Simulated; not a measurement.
Run report: LiNbO3, single-point calculation

- system: LiNbO3 (R-3c, 10 atoms in the cell)
- method: DFT LDA, scalar-relativistic, plane waves, PAW, no spin polarisation

The structure derives from an entry of the Crystallography Open Database. Figures and captions count atoms from 1; the log counts them from 0 in places.

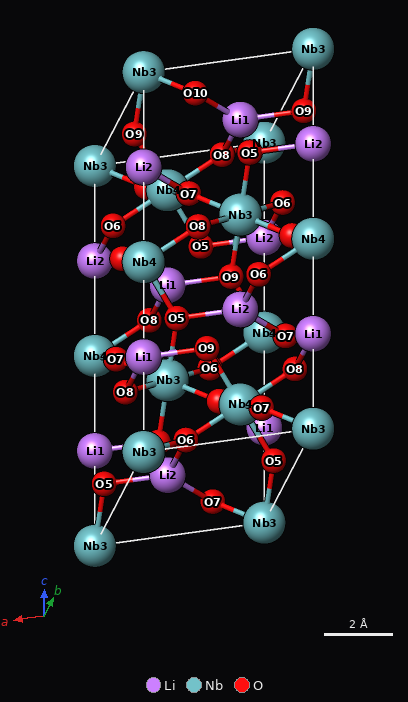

The structure (ball-and-stick view of the cell 3 times as large as that of the calculation, set on its symmetry axes, seen at an oblique angle; atoms are numbered from 1 in the order of the input). An atom can appear more than once, as a periodic image.

**Key numbers**

```json
{"quantity": "outcome", "value": "converged"}
{"quantity": "space group (tolerance 0.01 Å)", "value": "R-3c (167)"}
{"quantity": "electrons treated", "value": "68"}
{"quantity": "free energy", "value": "−12631.1840 eV"}
{"quantity": "Fermi energy", "value": "8.792 eV"}
{"quantity": "gap on the k-point mesh", "value": "2.62 eV"}
{"quantity": "pressure", "value": "−0.76 GPa"}
{"quantity": "largest force (length of the vector)", "value": "0.069 eV/Å"}
{"quantity": "hardware", "value": "2 threads of Intel Xeon @ 2.70GHz, 189 GiB of memory available, shared host"}
{"quantity": "wall time", "value": "5.4 s (CPU time 10 s)"}
{"quantity": "peak memory", "value": "0.46 GiB"}
```

**Input file**
```yaml
crystal:
  lattice:
    - [2.5689, 1.4831551065, 4.4995666667]
    - [-2.5689, 1.4831551065, 4.4995666667]
    - [0.0, -2.966310213, 4.4995666667]
  atoms:
    - { symbol: Li, position: [0.25, 0.25, 0.25] }
    - { symbol: Li, position: [0.75, 0.75, 0.75] }
    - { symbol: Nb, position: [0.0, 0.0, 0.0] }
    - { symbol: Nb, position: [0.5, 0.5, 0.5] }
    - { symbol: O, position: [0.12435, 0.37565, 0.75] }
    - { symbol: O, position: [0.75, 0.12435, 0.37565] }
    - { symbol: O, position: [0.37565, 0.75, 0.12435] }
    - { symbol: O, position: [0.25, 0.87565, 0.62435] }
    - { symbol: O, position: [0.87565, 0.62435, 0.25] }
    - { symbol: O, position: [0.62435, 0.25, 0.87565] }
basis:
  ecutwfc: 420
kpoints:
  mp_grid: { grid: [6, 6, 6] }
hamiltonian:
  xc: lda
scf:
  occupations: { method: gaussian, width: 0.1 }
output:
  forces: true
  stress: true
  eigenvalues: true
```

Launched with:
```bash
dft run input.yaml --threads 2 --pin off --max-ram 5120MiB --backend cpu --events-out ev --progress --plain --runs-dir out
```

**What the program printed**
```
Engine: dft, x86_64-unknown-linux-gnu
Pseudopotentials: kind: paw
Pseudopotential: Li, paw, valence charge 3, recommended cutoff 420 eV (normal), Li.paw
Pseudopotential: Nb, paw, valence charge 13, recommended cutoff 420 eV (normal), Nb.paw
Pseudopotential: O, paw, valence charge 6, recommended cutoff 420 eV (normal), O.paw
Functional definition: SPW92
  exchange = slater_x
  correlation = pw_c
Crystal: 10 atoms, lattice volume = 102.862 Å³
Basis set: ecut = 420 eV, 1995 PW (Γ)
Bands: 44, of which v1, the nominal top of the filled ones, is band 34 counted from 1 (33 counted from 0)
Symmetry: 12 space group operations
Space group: R-3c (ITA 167), of the structure as read, at distance tolerance 4.7e-5 Å
k-points: 32 of 216
Non-local potential: Li, projectors of the file, l = 0: 3, l = 1: 2, l = 2: 1
Non-local potential: Nb, projectors of the file, l = 0: 3, l = 1: 2, l = 2: 2, l = 3: 1
Non-local potential: O, projectors of the file, l = 0: 2, l = 1: 2, l = 2: 1
PAW form: soft (Blöchl's): semilocal exchange-correlation on the pseudo side does not see the compensation charge
PAW frozen core: Nb, regenerated for the run's functional, and the local potential with it (the file was generated under x = pbe(κ = 0.804, μ = 0.2195149727645171), c = pbe(β = 0.06672455060314922))
PAW frozen core: O, regenerated for the run's functional, and the local potential with it (the file was generated under x = pbe(κ = 0.804, μ = 0.2195149727645171), c = pbe(β = 0.06672455060314922))
PAW one-centre angular grid: Li, 110 points (default); XC on 64 Gauss nodes
PAW one-centre angular grid: Nb, 590 points (default); XC on 64 Gauss nodes
PAW one-centre angular grid: O, 110 points (default); XC on 64 Gauss nodes
Initial density: superposition of atomic densities (neutral atoms: chi_scale 0, normalization atom), corrected by the library's trained network
Initial wavefunctions: pseudopotential atomic-orbital guess
Functional: x = slater, c = lda
SCF iter   1: F=—  HF=-12631.266475 eV  |F-HF|=—  |Δ(HF+E_count)|=         —  Δρ=1.88e-2  dr2=3.23e-1  ethr=1.77e-3  ⟨swp⟩=6.2  Hψ=5928  notcnv=0
preconditioner: auto → Resta (q_TF=auto, 2.546 Å⁻¹)  ε∞=5.8  [insulator: Δε(μ)=2.382 eV  Ē_g=11.585 eV  σ=0.100 eV  W_gap=1.00  n_scr=26 (ndim 8)  ℏωp=25.4 eV  f_vac=0.007  D(μ)=0.00/eV (n_scr^D=0)  ε∞_Penn≈5.8]
SCF iter   2: F=—  HF=-12631.195575 eV  |F-HF|=—  |Δ(HF+E_count)|=   7.09e-2  Δρ=6.63e-3  dr2=4.49e-2  ethr=4.76e-4  ⟨swp⟩=2.7  Hψ=2342  notcnv=0  defer=58
SCF iter   3: F=—  HF=-12631.184346 eV  |F-HF|=—  |Δ(HF+E_count)|=   1.12e-2  Δρ=1.41e-3  dr2=1.59e-3  ethr=6.60e-5  ⟨swp⟩=2.6  Hψ=2254  notcnv=0  defer=27
automatic band count: iteration 3 solves 43 bands in place of 44: the levels show a gap, and the empty bands left out lie too high to hold charge; the band table lists the bands solved (type scf.n_extra_bands for more)
SCF iter   4: F=—  HF=-12631.184045 eV  |F-HF|=—  |Δ(HF+E_count)|=   3.01e-4  Δρ=1.90e-4  dr2=2.25e-5  ethr=2.34e-6  ⟨swp⟩=2.2  Hψ=1733  notcnv=0  defer=27
SCF iter   5: F=—  HF=-12631.184049 eV  |F-HF|=—  |Δ(HF+E_count)|=   4.11e-6  Δρ=3.39e-5  dr2=1.59e-6  ethr=3.30e-8  ⟨swp⟩=2.0  Hψ=1740  notcnv=0  defer=27
SCF iter   6: F=-12631.184049 eV  HF=-12631.184049 eV  |F-HF|=4.37e-8  |Δ(HF+E_count)|=   9.16e-8  Δρ=7.05e-6  dr2=8.49e-8  ethr=1.47e-10  ⟨swp⟩=7.3  Hψ=6067  notcnv=0
SCF 1 converged in 6 iterations: F = -12631.184049 eV  dr2 = 8.49e-8
  greatest PAW one-centre occupation: 1.000 electrons in one spin orbital (limit 2), on the Li atom at site 1 (counted from 0), in its partial waves of l = 0
SCF converged after 6 iterations
Free energy (F): -12631.184049 eV
Harris-Foulkes:  -12631.184049 eV  (|F-HF|=4.37e-8)
Internal energy: -12631.184049 eV  (E = F + TS)
E sigma→0 (E₀):  -12631.184049 eV
Fermi energy:    8.792373 eV
--- Per-component energies (eV) ---
  E_band       = -507.640422
  E_kinetic    = 1884.005848
  E_local      = -4192.192301  (includes V_loc(G=0)·N_el)
  E_nonlocal   = 470.147644
  E_hartree    = 1403.771396
  E_xc         = -807.437214
  E_vxc        = -1015.281262  (∫ρ·V_xc dr)
  E_paw        = -6847.031730  (= ΣΔE_a)
  E_vpaw       = -461.884593  (= ΣTr[D̂ρ^β])
  E_aug_tail   = 0.014898  (compensation charges beyond the density's cutoff)
  E_ewald      = -4543.895507
  E_core_change = 1.432918  (= ΣΔE_core)
  E_smearing   = -0.000000  (= −TS)
  E_closure    = -0.000000  (closes the sum)
  Σ components = -12631.184049   (vs F -12631.184049, Δ=0.00e0)
--- Forces (eV/Å), atoms counted from 1 ---
  atom   1  Li     0.00000000    -0.00000000     0.00000000
  atom   2  Li    -0.00000000     0.00000000     0.00000000
  atom   3  Nb    -0.00000000     0.00000000    -0.00000000
  atom   4  Nb     0.00000000     0.00000000     0.00000000
  atom   5  O      0.06911183     0.00000000     0.00000000
  atom   6  O     -0.03455592     0.05985260     0.00000000
  atom   7  O     -0.03455592    -0.05985260    -0.00000000
  atom   8  O      0.03455592    -0.05985260    -0.00000000
  atom   9  O     -0.06911183    -0.00000000     0.00000000
  atom  10  O      0.03455592     0.05985260     0.00000000
  max |Σ_I F_I| component: 4.16e-17 eV/Å
--- Stress (GPa, compression-positive) ---
       -1.193069      -0.000000      -0.000000
       -0.000000      -1.193069      -0.000000
       -0.000000      -0.000000       0.102103
  P = ⅓ Tr σ = -0.7613 GPa (-7.613 kbar)
--- Band table (eV; the first three rows and the last of 32) ---
  k-point 0: bands = ["-46.6006", "-46.5822", "-34.0088", "-34.0058", "-22.9822", "-22.9822", "-22.9630", "-22.7892", "-22.7892", "-22.7459", "-9.4109", "-8.8439", "-8.8439", "-7.4316", "-7.4316", "-7.4202", "2.4654", "2.4654", "2.6697", "2.8641", "2.8641", "4.0539", "5.1603", "5.1603", "5.8445", "6.0201", "6.6619", "7.0403", "7.0403", "7.1451", "7.1451", "7.2778", "7.2778", "7.4831", "10.1599", "10.1599", "10.3023", "12.3350", "12.3350", "13.3164", "14.7345", "15.4139", "15.4139"]
  k-point 1: bands = ["-46.5993", "-46.5835", "-34.0086", "-34.0060", "-22.9707", "-22.9700", "-22.9491", "-22.8035", "-22.8029", "-22.7611", "-9.2923", "-8.7655", "-8.7605", "-7.5747", "-7.5416", "-7.5291", "2.6702", "2.7174", "2.8564", "2.9661", "3.0128", "4.0327", "4.9656", "5.1275", "5.5750", "5.9164", "6.4346", "6.6537", "6.8440", "7.0131", "7.0918", "7.2031", "7.3204", "7.4163", "10.4268", "10.5051", "10.6258", "12.4224", "12.4309", "13.0940", "15.0951", "15.3244", "15.4395"]
  k-point 2: bands = ["-46.5960", "-46.5868", "-34.0081", "-34.0065", "-22.9383", "-22.9360", "-22.9106", "-22.8416", "-22.8397", "-22.8020", "-8.9622", "-8.5527", "-8.5276", "-7.9497", "-7.8203", "-7.8105", "3.1755", "3.2097", "3.3086", "3.4330", "3.5419", "4.0676", "4.4999", "4.8404", "4.9016", "5.4964", "5.6104", "5.7537", "6.7216", "7.0362", "7.0875", "7.1484", "7.3379", "7.3486", "11.0672", "11.1309", "11.3088", "12.3305", "12.3566", "12.5713", "15.5070", "15.7867", "15.9149"]
  k-point 31: bands = ["-46.5914", "-46.5914", "-34.0073", "-34.0073", "-22.8879", "-22.8879", "-22.8879", "-22.8879", "-22.8591", "-22.8591", "-8.4904", "-8.4904", "-8.1876", "-8.1876", "-8.1876", "-8.1876", "3.6763", "3.6763", "3.6763", "3.6763", "4.1178", "4.1178", "4.5339", "4.5339", "4.5339", "4.5339", "5.0858", "5.0858", "6.8740", "6.8740", "7.1483", "7.1483", "7.1483", "7.1483", "11.7549", "11.7549", "12.1150", "12.1150", "12.1150", "12.1150", "16.5443", "16.5443", "16.5443"]
```
